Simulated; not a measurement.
# B_P in BP (F-43m), charge +2, part 2 of 2

Wanted: the geometry of B_P at charge +2 in BP (F-43m), and the states that it brings. We take a cell of 54 host atoms with 1 P taken out and 1 B put in.

Plane-wave PAW DFT, r2SCAN; relaxation and single points of a defect supercell at fixed charge in a uniform background.

So far: Set-up; Geometry, r2SCAN.

## Step 3: Single point on the relaxed structure

Level of this step: plane-wave PAW DFT, r2SCAN; single point of a charged defect supercell on the structure relaxed with r2SCAN.

This run also reports how far each state near the gap is spread.

The input, qp2.point/input.yaml:

```yaml
crystal:
  checkpoint: "../qp2.relax.run"
  host: checkpoint
total_charge: 2
basis:
  ecutwfc: 500
  xc_grid: 2
hamiltonian:
  xc: r2scan
kpoints:
  mp_grid: { grid: [2, 2, 2], shift: [0.5, 0.5, 0.5] }
scf:
  occupations: { method: fixed }
  max_iter: 60
output:
  forces: true
  eigenvalues: true
  charged_corrections:
    epsilon: 9.31
    static_epsilon: 9.42
    defect_position: [0.25, 0.583333, 0.583333]
  eigenstates: { localisation: true }
  populations: true
checkpoint:
  read: "../qp2.relax.run"
  write: "../qp2.point.run"
  compress: false
  write_wavefunctions: false
  write_every: 100000
```

Run with:

```console
> dft run input.yaml --threads 4 --pin off --max-ram 7536MiB --backend cpu --events-out ev --progress --plain --runs-dir out
```

Numbers of over 12 decimals in the logs are rounded to 6 here.

Log:

```text
[...]
crystal.checkpoint: the structure is that of <dir>, a `relax` run, at its step 7: its result, under r2scan at a charge of 2 e; 54 atoms read, 0 with a starting moment; crystal.structure_sha256 for this input is
[...]
Crystal: 54 atoms, lattice volume = 630.197 Å³
Basis set: ecut = 500 eV, 16049 PW (Γ), exchange–correlation on 144×144×144 points (8 copies of the dense FFT grid, shifted against one another)
Bands: 160, of which v1, the nominal top of the filled ones, is band 106 counted from 1 (105 counted from 0)
Symmetry: 1 space group operations
[...]
k-points: 4 of 8 (time reversal used)
[...]
SCF iter   1: F=—  HF=-24161.644056 eV  |F-HF|=—  |Δ(HF+E_count)|=         —  Δρ=5.47e-7  dr2=1.76e-9  dr2_τ=6.72e-11  ethr=2.63e-12  ⟨swp⟩=3.0  Hψ=1493  notcnv=0
[...]
SCF iter   2: F=-24161.644056 eV  HF=-24161.644056 eV  |F-HF|=4.44e-10  |Δ(HF+E_count)|=  6.98e-10  Δρ=3.53e-7  dr2=7.07e-10  dr2_τ=8.52e-12  ethr=1.00e-12  ⟨swp⟩=2.0  Hψ=1080  notcnv=0
SCF 1 converged in 2 iterations: F = -24161.644056 eV  dr2 = 7.07e-10
[...]
SCF converged after 2 iterations
Free energy (F): -24161.644056 eV
[...]
Internal energy: -24161.644056 eV  (E = F + TS)
E sigma→0 (E₀):  -24161.644056 eV
Fermi energy:    8.439410 eV
[...]
--- Forces (eV/Å), atoms counted from 1 ---
  atom   1  B     -0.00237814    -0.00149961    -0.00052366
  atom   2  P      0.00771754     0.00445769    -0.00069620
  [... 1 atom left out ...]
  atom   4  P      0.00909342     0.00035438     0.00639068
  [... 1 atom left out ...]
  atom   6  P      0.00539684    -0.00203364     0.00799869
  [... 3 atoms left out ...]
  atom  10  B     -0.00836510    -0.00817873    -0.00899556
  [... 1 atom left out ...]
  atom  12  P     -0.00471629    -0.00243771     0.00053734
  [... 4 atoms left out ...]
  atom  17  B     -0.00367324    -0.00651437    -0.00468817
  [... 4 atoms left out ...]
  atom  22  P      0.00540106    -0.00659461     0.00517852
  [... 5 atoms left out ...]
  atom  28  P     -0.00023590    -0.00220242    -0.00552260
  atom  29  B     -0.00701395     0.00171438    -0.00684896
  [... 3 atoms left out ...]
  atom  33  B     -0.00937541    -0.00422015     0.00191873
  [... 1 atom left out ...]
  atom  35  B      0.01014794     0.01657167     0.01424576
  [... 19 atoms left out ...]
  max |Σ_I F_I| component: 1.17e-3 eV/Å
--- Charged-cell corrections in eV (Makov–Payne, q = +2.000 e, ε = 9.310 of the electrons, 9.420 with the ions) ---
[...]
E_corr1          = +1.042108  (monopole, q²α_M/2εL)
  F Makov-Payne    = n/a  (the rows are of the electrons' constant alone; dft place-levels tells what screens the charge)
[...]
--- Band table (eV) ---
[...]
[... further k-points left out ...]
--- Löwdin populations: 54 sites ---
  site symbol       q [e]
     0      B      3.6501
     1      P      4.1997
  [... 1 atom left out ...]
     3      P      4.2047
  [... 1 atom left out ...]
     5      P      4.2083
  [... 3 atoms left out ...]
     9      B      3.1355
  [... 1 atom left out ...]
    11      P      4.2074
  [... 4 atoms left out ...]
    16      B      3.4925
  [... 4 atoms left out ...]
    21      P      4.2084
  [... 5 atoms left out ...]
    27      P      4.2075
    28      B      3.4925
  [... 3 atoms left out ...]
    32      B      3.4925
  [... 1 atom left out ...]
    34      B      3.4707
  [... 19 atoms left out ...]
  spilling = 0.008163 (of n_electrons = 212.000000)
```

It took 27 s on 4 threads of Arm Neoverse V1, shared host; peak memory 2.5 GiB.

From eigenstates.tsv, first k-point; energies on the run's zero. The participation number counts the atoms that a state is spread over, of 54; bands count from 0.

| spin | band | energy (eV) | occupation | participation | largest share on | share |
| --- | --- | --- | --- | --- | --- | --- |
| both | 100 | 7.669 | 2.00 | 38.7 | B35 | 0.06 |
| both | 101 | 7.686 | 2.00 | 42.3 | B11 | 0.04 |
| both | 102 | 7.687 | 2.00 | 42.3 | B27 | 0.04 |
| both | 103 | 8.091 | 2.00 | 33.1 | B10 | 0.09 |
| both | 104 | 8.092 | 2.00 | 33.1 | B10 | 0.09 |
| both | 105 | 8.439 | 2.00 | 17.7 | B35 | 0.15 |
| both | 106 | 9.009 | 0.00 | 38.0 | B10 | 0.07 |
| both | 107 | 9.011 | 0.00 | 38.0 | B10 | 0.07 |
| both | 108 | 10.967 | 0.00 | 52.6 | P34 | 0.02 |
| both | 109 | 10.967 | 0.00 | 52.6 | P18 | 0.02 |
| both | 110 | 10.990 | 0.00 | 52.5 | P24 | 0.02 |

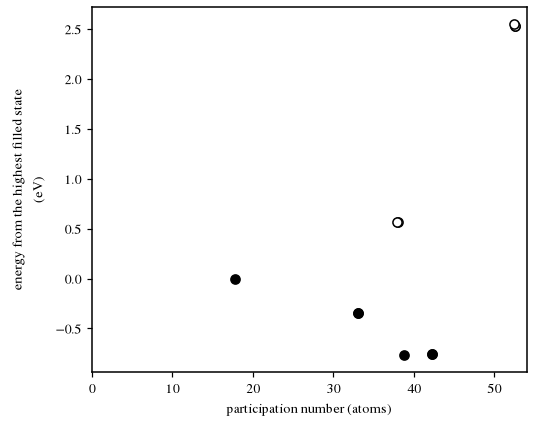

States next to the filling edge at the first k-point: energy against spread. Filled marks are occupied, open marks empty.

Under r2SCAN at the first k-point of a 2×2×2 shifted mesh, the highest filled state is spread over 18 of 54 atoms, and the lowest empty one, 0.57 eV above it, is spread over 38 of 54 atoms.

Löwdin populations of the atoms near the centre, and their excess over far atoms of the same element, which can also hold differences between inequivalent host sites (the log counts sites from 0):

| atom | distance from the centre (Å) | electrons | excess |
| --- | --- | --- | --- |
| B10 | 0.06 | 3.135 | -0.504 |
| B29 | 1.84 | 3.493 | -0.147 |
| B17 | 1.85 | 3.493 | -0.147 |
| B33 | 1.85 | 3.492 | -0.147 |
| B35 | 1.89 | 3.471 | -0.169 |
| P4 | 3.17 | 4.205 | -0.002 |
| P6 | 3.18 | 4.208 | 0.002 |
| P12 | 3.18 | 4.207 | 0.001 |

From the caveats of place-levels on the r2SCAN run of this state at a 2×2×2 shifted mesh, each cut to its opening words:

- charge +2: how wide its charge is, is not read beside other atoms or cores, and a band state would take no correction
- charge +2: a band-filling correction moves a carrier to the host's band edge, which changes its energy by -0.973 eV
- charge +2: its alignment with the host at atomic sites is doubtful: the mean over the far sites moves by -0.1104 eV from their farther parts to their nearer, more than [...]

## Step 4: Results

```json
{"charge": "+2", "total moment": "none, the run has no spin polarisation", "energy gained in the first finished relaxation of this state as set up": "1.68 eV, from the randomly displaced start", "largest displacement from the ideal sites": "0.12 Å", "neighbours of B10": "B 1.83, B 1.83, B 1.83, B 1.95, P 3.13, P 3.13, P 3.13, P 3.18, P 3.18, P 3.18, P 3.18, P 3.18, P 3.18 Å", "move of B10 off its site": "0.06 Å", "highest filled state at the first k-point": "spread over 18 of 54 atoms", "lowest empty state at the first k-point": "0.57 eV above it, spread over 38 of 54 atoms"}
```

At charge +2 the cell relaxes by 1.68 eV from its start (a figure that depends in part on that start) in its first finished relaxation; after the last one (r2SCAN) atoms stand up to 0.12 Å from the ideal sites; at the first k-point the highest filled state is spread over 18 of 54 atoms and the lowest empty one lies 0.57 eV above it. place-levels (r2SCAN) holds charge +2 at 0 μB (lowest) and 2 μB (0.34 eV over the lowest), and puts (+2/0) at -0.10 eV (with band filling) above the valence top, with a gap of 1.41 eV. The energy fell by 1.683 eV from the randomly displaced start; against the sites as typed, B29 ends farthest off, by 0.12 Å, once the mean shift is taken out. Under r2SCAN at a 2×2×2 shifted mesh, the place-levels run that reads this state adds a band-filling term of -0.97 eV, which it does where it finds carriers beyond a band edge of the host. Limits: r2SCAN makes the gap too small and tends to spread out bound carriers.

[Logs are printed without paths, hosts, clocks, repeated set-up lines and the standing remarks that a program may print on its own settings, such as how far it seeks lower states.]

[Hosts, paths, dates, database ids (printed as entryN), source tags and the programs' standing remarks are cut or masked in the printed files.]

[A defect's name tells the site on which it was built; relaxed atoms can leave that site.]

[For some hosts the program warned that the k-mesh of the response run may be too coarse for force constants and the static dielectric constant; such warnings are not shown here.]
